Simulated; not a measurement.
Single-point calculation, with input and output: Y$_{3}$Mg

- system: Y$_{3}$Mg (Pm-3m, 4 atoms in the cell)
- method: DFT PBEsol, scalar-relativistic, plane waves, PAW, no spin polarisation

The structure derives from a Materials Project entry. Figures and captions count atoms from 1; the log counts them from 0 in places.

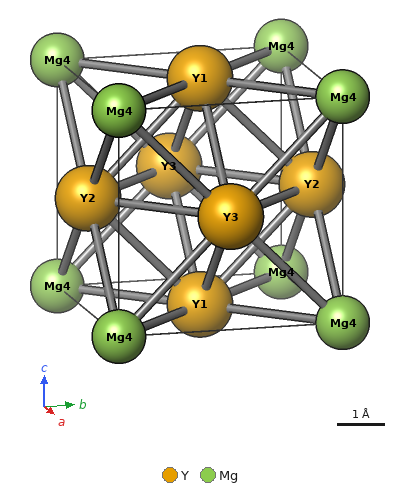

The structure (ball-and-stick view of the cell of the calculation, seen slightly off an axis; atoms are numbered from 1 in the order of the input). Near neighbours in the crystal (not all of them lie inside the picture): Y has 4 Mg at 3.50 Å and 8 Y at 3.50 Å; Mg has 12 Y at 3.50 Å.

The input
```yaml
crystal:
  lattice:
    - [4.945907, 0.0, 0.0]
    - [0.0, 4.945907, 0.0]
    - [0.0, 0.0, 4.945907]
  atoms:
    - { symbol: "Y", position: [0.5, 0.5, 0.0] }
    - { symbol: "Y", position: [0.5, 0.0, 0.5] }
    - { symbol: "Y", position: [0.0, 0.5, 0.5] }
    - { symbol: Mg, position: [0.0, 0.0, 0.0] }
basis:
  ecutwfc: 420
  fft_grid_basis: typed
kpoints:
  mp_grid: { grid: [8, 8, 8] }
hamiltonian:
  xc: pbesol
  pseudopotentials: { kind: paw }
scf:
  occupations: { method: gaussian, width: 0.05 }
output:
  forces: true
  stress: true
  eigenvalues: true
  bader: true
  write_density: true
  volumetric_format: npy
```

Command:
```bash
dft run input.yaml --threads 1 --pin off --max-ram 2560MiB --backend cpu --events-out ev --progress --plain --runs-dir out
```

Output
```
Engine: dft, aarch64-unknown-linux-gnu
Pseudopotentials: kind: paw
Pseudopotential: Y, paw, valence charge 11, recommended cutoff 420 eV (normal), Y.paw
Pseudopotential: Mg, paw, valence charge 10, recommended cutoff 420 eV (normal), Mg.paw
Functional definition: PBEsol
  exchange = pbesol_x
  correlation = pbesol_c
Crystal: 4 atoms, lattice volume = 120.987 Å³
Basis set: ecut = 420 eV, 2373 PW (Γ), exchange–correlation on 72×72×72 points (8 copies of the dense FFT grid, shifted against one another)
Bands: 26, of which v1, the nominal top of the filled ones, is band 22 counted from 1 (21 counted from 0)
Symmetry: 48 space group operations
Space group: Pm-3m (ITA 221), of the structure as read, at distance tolerance 4.9e-5 Å
k-points: 35 of 512
Non-local potential: Y, projectors of the file, l = 0: 3, l = 1: 2, l = 2: 2, l = 3: 1
Non-local potential: Mg, projectors of the file, l = 0: 3, l = 1: 2, l = 2: 1
PAW form: soft (Blöchl's): semilocal exchange-correlation on the pseudo side does not see the compensation charge
PAW frozen core: Y, regenerated for the run's functional, and the local potential with it (the file was generated under x = pbe(κ = 0.804, μ = 0.2195149727645171), c = pbe(β = 0.06672455060314922))
PAW frozen core: Mg, regenerated for the run's functional, and the local potential with it (the file was generated under x = pbe(κ = 0.804, μ = 0.2195149727645171), c = pbe(β = 0.06672455060314922))
PAW one-centre angular grid: Y, 590 points (default); XC on 64 Gauss nodes
PAW one-centre angular grid: Mg, 110 points (default); XC on 64 Gauss nodes
Initial density: superposition of atomic densities (neutral atoms: chi_scale 0, normalization atom), corrected by the library's trained network
Initial wavefunctions: pseudopotential atomic-orbital guess
Functional: x = pbesol(κ = 0.804, μ = 0.12345679012345678), c = pbesol(β = 0.046)
SCF iter   1: F=—  HF=-13297.167827 eV  |F-HF|=—  |Δ(HF+E_count)|=         —  Δρ=2.63e-3  dr2=6.58e-3  ethr=1.77e-3  ⟨swp⟩=5.2  Hψ=3923  notcnv=0
preconditioner: auto → Kerker (q_TF=auto, 2.296 Å⁻¹)  [metal: Δε(μ)=0.012 eV  Ē_g=2.256 eV  σ=0.050 eV  W_gap=0.13  n_scr=26 (ndim 8)  ℏωp=11.2 eV  f_vac=0.000  D(μ)=10.25/eV (n_scr^D=122)]
SCF iter   2: F=—  HF=-13297.166605 eV  |F-HF|=—  |Δ(HF+E_count)|=   1.22e-3  Δρ=1.60e-3  dr2=2.95e-3  ethr=1.53e-5  ⟨swp⟩=1.4  Hψ=1337  notcnv=0  defer=1
SCF iter   3: F=—  HF=-13297.166233 eV  |F-HF|=—  |Δ(HF+E_count)|=   3.72e-4  Δρ=2.87e-4  dr2=1.52e-4  ethr=6.86e-6  ⟨swp⟩=1.9  Hψ=960  notcnv=0  defer=1
SCF iter   4: F=—  HF=-13297.166210 eV  |F-HF|=—  |Δ(HF+E_count)|=   2.37e-5  Δρ=8.35e-5  dr2=7.12e-6  ethr=3.53e-7  ⟨swp⟩=2.1  Hψ=1220  notcnv=0  defer=1
SCF iter   5: F=—  HF=-13297.166192 eV  |F-HF|=—  |Δ(HF+E_count)|=   1.76e-5  Δρ=1.21e-5  dr2=1.97e-7  ethr=1.66e-8  ⟨swp⟩=2.1  Hψ=1220  notcnv=0  defer=1
SCF iter   6: F=-13297.166192 eV  HF=-13297.166192 eV  |F-HF|=1.35e-9  |Δ(HF+E_count)|=   1.87e-8  Δρ=2.18e-6  dr2=5.59e-9  ethr=2.33e-10  ⟨swp⟩=4.7  Hψ=3314  notcnv=0
SCF 1 converged in 6 iterations: F = -13297.166192 eV  dr2 = 5.59e-9
  greatest PAW one-centre occupation: 1.000 electrons in one spin orbital (limit 2), on the Mg atom at site 3 (counted from 0), in its partial waves of l = 0
```

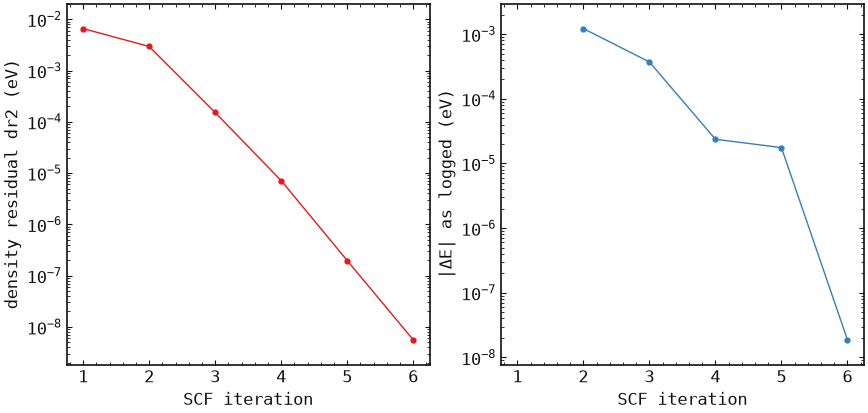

Convergence of the self-consistent field: density residual dr2 and size of the energy change against the SCF iteration. The residual falls at every step.

```
SCF converged after 6 iterations
Free energy (F): -13297.166192 eV
Harris-Foulkes:  -13297.166192 eV  (|F-HF|=1.35e-9)
Internal energy: -13297.153585 eV  (E = F + TS)
E sigma→0 (E₀):  -13297.159889 eV
Entropy (-TS):   -0.012607 eV (-3.152 meV/atom)
Fermi energy:    8.492366 eV
--- Per-component energies (eV) ---
  E_band       = -712.710098
  E_kinetic    = 988.009773
  E_local      = -3480.125771  (includes V_loc(G=0)·N_el)
  E_nonlocal   = 251.672689
  E_hartree    = 1173.586902
  E_xc         = -541.678059
  E_vxc        = -628.869691  (∫ρ·V_xc dr)
  E_paw        = -8601.492903  (= ΣΔE_a)
  E_vpaw       = -190.569200  (= ΣTr[D̂ρ^β])
  E_aug_tail   = 0.000006  (compensation charges beyond the density's cutoff)
  E_ewald      = -3087.631403
  E_core_change = 0.505181  (= ΣΔE_core)
  E_smearing   = -0.012607  (= −TS)
  E_closure    = -0.000000  (closes the sum)
  Σ components = -13297.166192   (vs F -13297.166192, Δ=0.00e0)
--- Forces (eV/Å), atoms counted from 1 ---
  atom   1  Y      0.00000000     0.00000000     0.00000000
  atom   2  Y      0.00000000    -0.00000000     0.00000000
  atom   3  Y      0.00000000    -0.00000000     0.00000000
  atom   4  Mg    -0.00000000    -0.00000000     0.00000000
  max |Σ_I F_I| component: 4.85e-29 eV/Å
--- Stress (GPa, compression-positive) ---
       -1.843841       0.000000       0.000000
       -0.000000      -1.843841       0.000000
        0.000000       0.000000      -1.843841
  P = ⅓ Tr σ = -1.8438 GPa (-18.438 kbar)
--- Band table (eV; the first three rows and the last of 35) ---
  k-point 0: bands = ["-66.2266", "-34.1421", "-34.0531", "-34.0531", "-33.1675", "-33.1675", "-33.1675", "-14.3746", "-14.3746", "-14.3746", "-14.0604", "-14.0604", "-14.0604", "-13.9025", "-13.9025", "-13.9025", "3.4266", "6.2661", "7.6236", "7.6236", "8.1051", "8.1051", "8.1051", "10.0459", "10.0459", "10.0459"]
  k-point 1: bands = ["-66.2266", "-34.1391", "-34.0561", "-34.0531", "-33.1675", "-33.1675", "-33.1675", "-14.3644", "-14.3644", "-14.3588", "-14.0639", "-14.0639", "-14.0619", "-13.9229", "-13.9099", "-13.9099", "3.5520", "6.3408", "7.4862", "7.7547", "8.1385", "8.1385", "8.1572", "9.9062", "9.9062", "9.9836"]
  k-point 2: bands = ["-66.2266", "-34.1308", "-34.0645", "-34.0530", "-33.1675", "-33.1675", "-33.1674", "-14.3373", "-14.3373", "-14.3131", "-14.0754", "-14.0754", "-14.0654", "-13.9798", "-13.9274", "-13.9274", "3.9166", "6.4155", "7.1922", "8.1246", "8.2172", "8.2172", "8.2992", "9.6902", "9.6902", "9.9717"]
  k-point 34: bands = ["-66.2266", "-34.0822", "-34.0822", "-34.0822", "-33.1676", "-33.1676", "-33.1676", "-14.5565", "-14.3173", "-14.3173", "-14.3173", "-13.9321", "-13.9321", "-13.9015", "-13.9015", "-13.9015", "5.6388", "6.9987", "6.9987", "6.9987", "8.5662", "8.5662", "8.5662", "9.3065", "10.1152", "10.1152"]
--- Bader charges: 4 sites ---
  site symbol  charge [e]  shift [e]
     0      Y      0.1433     0.0000
     1      Y      0.1433     0.0000
     2      Y      0.1433     0.0000
     3     Mg     -0.4300     0.0000
  estimated error of the sums over rays = 2.7e-4 e
```

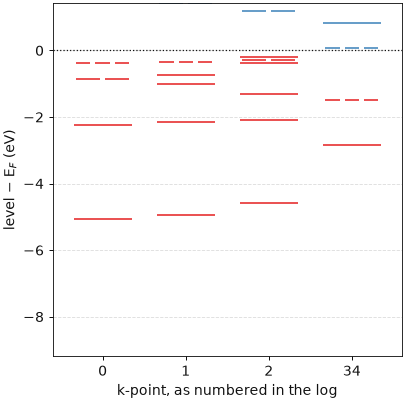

Kohn–Sham levels near the Fermi level (dotted) at the few k-points that the log prints; levels within 0.02 eV of each other stand side by side. The system is metallic on the full mesh.

Summary

```tsv
quantity	value
outcome	converged
space group (tolerance 0.01 Å)	Pm-3m (221)
electrons treated	43
free energy	−13297.1662 eV
Fermi energy	8.492 eV
gap on the k-point mesh	none (metallic)
pressure	−1.84 GPa
largest force (length of the vector)	under 0.001 eV/Å
hardware	1 thread of Arm Neoverse N1, 98 GiB of memory available, shared host
wall time	30 s
peak memory	0.38 GiB
```
